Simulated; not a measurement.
Run report: HCl, geometry relaxation

System: HCl.
Method: RKS PBE0-D4/def2-TZVP.

Figures and captions count atoms from 1; the log counts them from 0 in places.

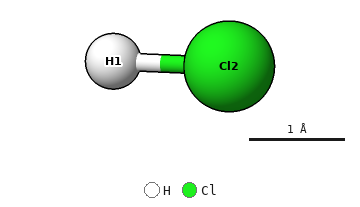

Figure 1. The input geometry (ball-and-stick view, seen at a tilt; atoms are numbered from 1 in the order of the input). Bond lengths as drawn: Cl–H 1.28 Å.

Input file:
```yaml
crystal:
  periodic: [false, false, false]
  atoms:
    - {symbol: H, position_ang: [-0.595389, 1.883994, 1.519892]}
    - {symbol: Cl, position_ang: [-1.808714, 1.468716, 1.499602]}
basis:
  gaussian: {orbitals: def2-TZVP}
hamiltonian: {xc: pbe0, dispersion: d4}
relax: {f_tol: 0.005, max_steps: 200}
```

Launched with:
```bash
dft run in.yaml --threads 8 --pin off --events-out ev --progress --plain --max-ram 19148MiB
```

The program's output:
```
Functional definition: PBE0
  name "PBE0"
  cite "Adamo & Barone, J. Chem. Phys. 110, 6158 (1999) doi:10.1063/1.478522"
  cite "Perdew, Burke & Ernzerhof, Phys. Rev. Lett. 77, 3865 (1996) doi:10.1103/PhysRevLett.77.3865"
  parent pbe
  parameter a = 0.25
  parameter kappa = 0.804
  parameter beta = 0.06672455060314922
  exchange = (1 - a)*pbe_x(kappa = kappa, mu = beta*pi^2/3) + a*exact_x
  correlation = pbe_c(beta = beta)
312 factors; their error is unknown
mean field evaluation 1: about -12535.0597 eV, gradient 9.4e0 eV
mean field evaluation 2: about -12535.1410 eV, gradient 8.7e0 eV
mean field evaluation 4: about -12535.2776 eV, gradient 2.2e-1 eV
mean field evaluation 8: about -12535.3162 eV, gradient 5.7e-4 eV
mean field -12535.31623345 eV, -460.6643748368 hartree, gradient 4.2e-5 eV, S^2 0.000000; 0 other end points of the search recorded, 0 dependent functions left out
the calculation of the forces begins
reference -12535.31624881 eV, -460.6643754014 hartree; 9, 9 occupied and 34, 34 virtual orbitals, 312 factors
relax step   1: F+E_penalty+E_count = -12535.32081430 eV  Δ(F+E_penalty+E_count) = +0.000e0 eV  max|allowed force component| = 1.127e-1 eV/Å  Δτ_max = 0.0000 Å  (20 SCF iters, accepted)
these checks for a lower state are left out or cut short: starts, cluster_reference, orbital_swaps, neighbouring_geometries, increment
312 factors; their error is unknown
mean field evaluation 16: about -12535.3164 eV, gradient 1.4e-4 eV
mean field -12535.31642062 eV, -460.6643817152 hartree, gradient 6.6e-6 eV, S^2 0.000000; 0 other end points of the search recorded, 0 dependent functions left out
the calculation of the forces begins
reference -12535.31643597 eV, -460.6643822794 hartree; 9, 9 occupied and 34, 34 virtual orbitals, 312 factors
relax step   2: F+E_penalty+E_count = -12535.32099972 eV  Δ(F+E_penalty+E_count) = -1.854e-4 eV  max|allowed force component| = 4.592e-2 eV/Å  Δτ_max = 0.0011 Å  (18 SCF iters, accepted)
these checks for a lower state are left out or cut short: starts, cluster_reference, orbital_swaps, neighbouring_geometries, increment
312 factors; their error is unknown
mean field -12535.31645841 eV, -460.6643831040 hartree, gradient 6.2e-6 eV, S^2 0.000000; 0 other end points of the search recorded, 0 dependent functions left out
the calculation of the forces begins
reference -12535.31647376 eV, -460.6643836679 hartree; 9, 9 occupied and 34, 34 virtual orbitals, 312 factors
relax step   3: F+E_penalty+E_count = -12535.32103631 eV  Δ(F+E_penalty+E_count) = -3.659e-5 eV  max|allowed force component| = 2.798e-4 eV/Å  Δτ_max = 0.0008 Å  (19 SCF iters, accepted)
312 factors; their error is unknown
mean field evaluation 32: about -12535.2778 eV, gradient 2.2e-1 eV
```

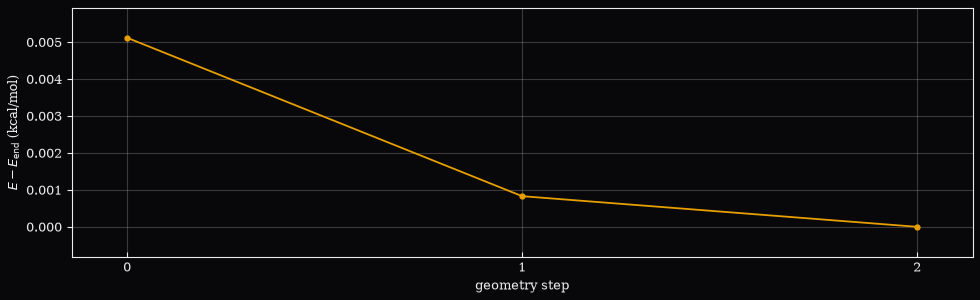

Figure 2. Progress of the relaxation, step by step (the first geometry is step 0 here and step 1 in the log). No atom moves by more than 0.005 Å after the best rigid fit. After 2 geometry steps the energy has fallen by 0.01 kcal/mol. The largest force component goes from 0.11 to 0.00028 eV/Å.

```
mean field -12535.31645841 eV, -460.6643831040 hartree, gradient 6.2e-6 eV, S^2 0.000000; 1 other end points of the search recorded, 0 dependent functions left out
the calculation of the forces begins
reference -12535.31647376 eV, -460.6643836679 hartree; 9, 9 occupied and 34, 34 virtual orbitals, 312 factors
Total energy: -12535.32105166 eV, -460.6645519026 hartree
Atom 0 at    -0.597151     1.883391     1.519863 Å, force     0.000280     0.000096     0.000005 eV/Å
Atom 1 at    -1.806952     1.469319     1.499631 Å, force    -0.000280    -0.000096    -0.000005 eV/Å
Dipole moment:     0.248431     0.085029     0.004154 e Å
```

Trajectory as extended XYZ (Å, eV, eV/Å), 3 frames, from step=1 to step=3:
```
2
Properties=species:S:1:pos:R:3:forces:R:3 step=1 energy=-12535.32081
H    -0.5954    1.8840    1.5199   -0.1127  -0.0386  -0.0019
Cl   -1.8087    1.4687    1.4996    0.1127   0.0386   0.0019
2
Properties=species:S:1:pos:R:3:forces:R:3 step=2 energy=-12535.32100
H    -0.5964    1.8836    1.5199   -0.0459  -0.0157  -0.0008
Cl   -1.8077    1.4691    1.4996    0.0459   0.0157   0.0008
2
Properties=species:S:1:pos:R:3:forces:R:3 step=3 energy=-12535.32104
H    -0.5972    1.8834    1.5199    0.0003   0.0001   0.0000
Cl   -1.8070    1.4693    1.4996   -0.0003  -0.0001   0.0000
```

Summary:

```csv
quantity,value
outcome,converged
total energy,−12535.3211 eV
mean-field energy,−12535.3165 eV
dispersion energy,−0.0046 eV
SCF solution under orbital rotations,stable
largest force (length of the vector) at the end,under 0.001 eV/Å
dipole moment,1.26 D
hardware,"8 threads of Arm Neoverse V1, 23 GiB of memory available, shared host"
peak memory,0.52 GiB
```

Cost: the PBE0-D4/def2-TZVP relaxation behind this (2 atoms in its input) took 0.45 s of wall time on 8 threads of Arm Neoverse V1. The machine was shared, so the time is rough. The program was a development build.
